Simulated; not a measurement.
## Run report: Ag4O (charge −1), single-point calculation

- system: Ag4O, charge −1, multiplicity 4
- method: UKS wPBEh/def2-mTZVP

The geometry comes from this level: PBE-D4/def2-SVPD.

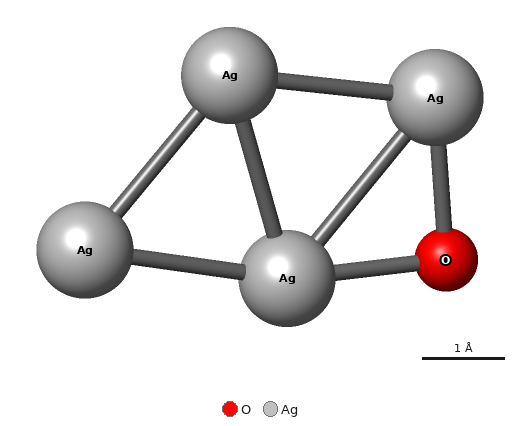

*The input geometry (ball-and-stick view, seen at a tilt). Sticks mark near contacts.*

Bond lengths as drawn: Ag–Ag 2.70 to 2.87 Å and Ag–O 2.07 to 2.08 Å.

The input
```yaml
crystal:
  periodic: [false, false, false]
  atoms:
    - {symbol: O, position_ang: [1.803912, 1.252126, 0.207726]}
    - {symbol: Ag, position_ang: [-1.780662, -0.050826, -0.176402]}
    - {symbol: Ag, position_ang: [0.903689, -0.612021, 0.073044]}
    - {symbol: Ag, position_ang: [-0.099828, 2.081283, 0.043235]}
    - {symbol: Ag, position_ang: [-0.827111, -2.670573, -0.147604]}
basis:
  gaussian: {orbitals: def2-mTZVP, final_grid: {core_spheres: 8, valence_spheres: 7, degree: 23}}
total_charge: -1
magnetization: {spin_polarized: true, initial_magnetization: 3}
hamiltonian: {xc: {name: wPBEh}, pseudopotentials: {relativity: none}}
scf: {lower_state_search: off}
```

Machine: 4 threads of Arm Neoverse V2, 23 GiB of memory available, shared host.

Run as:
```bash
dft run in.yaml --threads 4 --pin off --events-out ev --progress --plain --max-ram 4787MiB
```

The program's output
```
Functional definition: wPBEh
  name "wPBEh"
  cite "Heyd, Scuseria & Ernzerhof, J. Chem. Phys. 118, 8207 (2003) doi:10.1063/1.1564060"
  cite "Krukau, Vydrov, Izmaylov & Scuseria, J. Chem. Phys. 125, 224106 (2006) doi:10.1063/1.2404663"
  cite "Heyd & Scuseria, J. Chem. Phys. 120, 7274 (2004) doi:10.1063/1.1668634"
  cite "Ernzerhof & Perdew, J. Chem. Phys. 109, 3313 (1998) doi:10.1063/1.476928"
  cite "Perdew, Burke & Ernzerhof, Phys. Rev. Lett. 77, 3865 (1996) doi:10.1103/PhysRevLett.77.3865"
  parent pbe
  parameter a = 0.25
  parameter omega = 0.11/bohr
  exchange = wpbe_x - a*pbe_x_sr(omega) + a*exact_x_sr(omega)
  correlation = pbe_c
these checks for a lower state are left out or cut short: stability, starts, cluster_reference, orbital_swaps, neighbouring_geometries, increment
1754 factors; integrals over basis functions are off by at most 2.4e-4 eV
91 factors; integrals over basis functions are off by at most 1.9e-5 eV
mean field evaluation 1: about -18037.7746 eV, gradient 3.8e1 eV
mean field evaluation 2: about -17826.1142 eV, gradient 1.2e2 eV
mean field evaluation 4: about -18040.8706 eV, gradient 2.9e1 eV
mean field evaluation 8: about -18044.8721 eV, gradient 1.4e0 eV
mean field evaluation 16: about -18045.0583 eV, gradient 1.5e-1 eV
mean field evaluation 32: about -18045.0614 eV, gradient 9.4e-4 eV
mean field -18045.23292630 eV, -663.1500785435 hartree, gradient 3.3e-6 eV, S^2 3.766370; 0 other end points of the search recorded, 0 dependent functions left out
reference -18045.23297031 eV, -663.1500801607 hartree; 44, 41 occupied and 112, 115 virtual orbitals, 1754 factors
Total energy: -18045.23297031 eV, -663.1500801607 hartree
Checks for a lower state left out: stability, starts, cluster_reference, orbital_swaps, neighbouring_geometries, increment
```

Summary

```csv
quantity,value
outcome,converged
total energy,−18045.2330 eV
⟨S²⟩,3.766
wall time,12 s (CPU time 43 s)
peak memory,0.75 GiB
```
